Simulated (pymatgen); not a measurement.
# LiC₂H₅O₂: powder lines when the lattice is scaled

LiC₂H₅O₂ (space group Pbca, No. 61); a = 5.028 Å, b = 8.043 Å and c = 16.030 Å. Kinematic patterns for Ag Kα radiation (0.5609 Å), computed for this cell and for copies with all axes scaled by −2.0 % and −1.0 %.

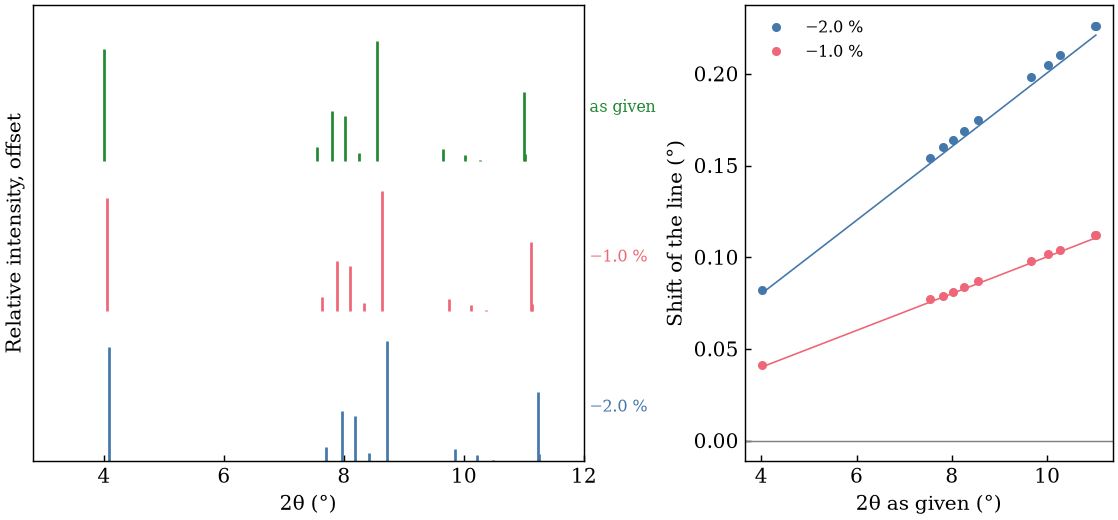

When every axis shrinks by 2.0 %, (002) at 4.01° moves by 0.08° and (114) at 11.02° by 0.23°. Differentiating Bragg's law gives Δ(2θ) = −2 tan θ · Δd/d (the curves on the right), so the same strain shifts lines at high angles most. That's why lattice constants are best taken from them.

Run times and hardware (pymatgen, X-ray powder pattern, LiH5C2O2): 3 runs, 1.3 to 1.5 s each, on 1 thread of Arm Neoverse V2, shared host.
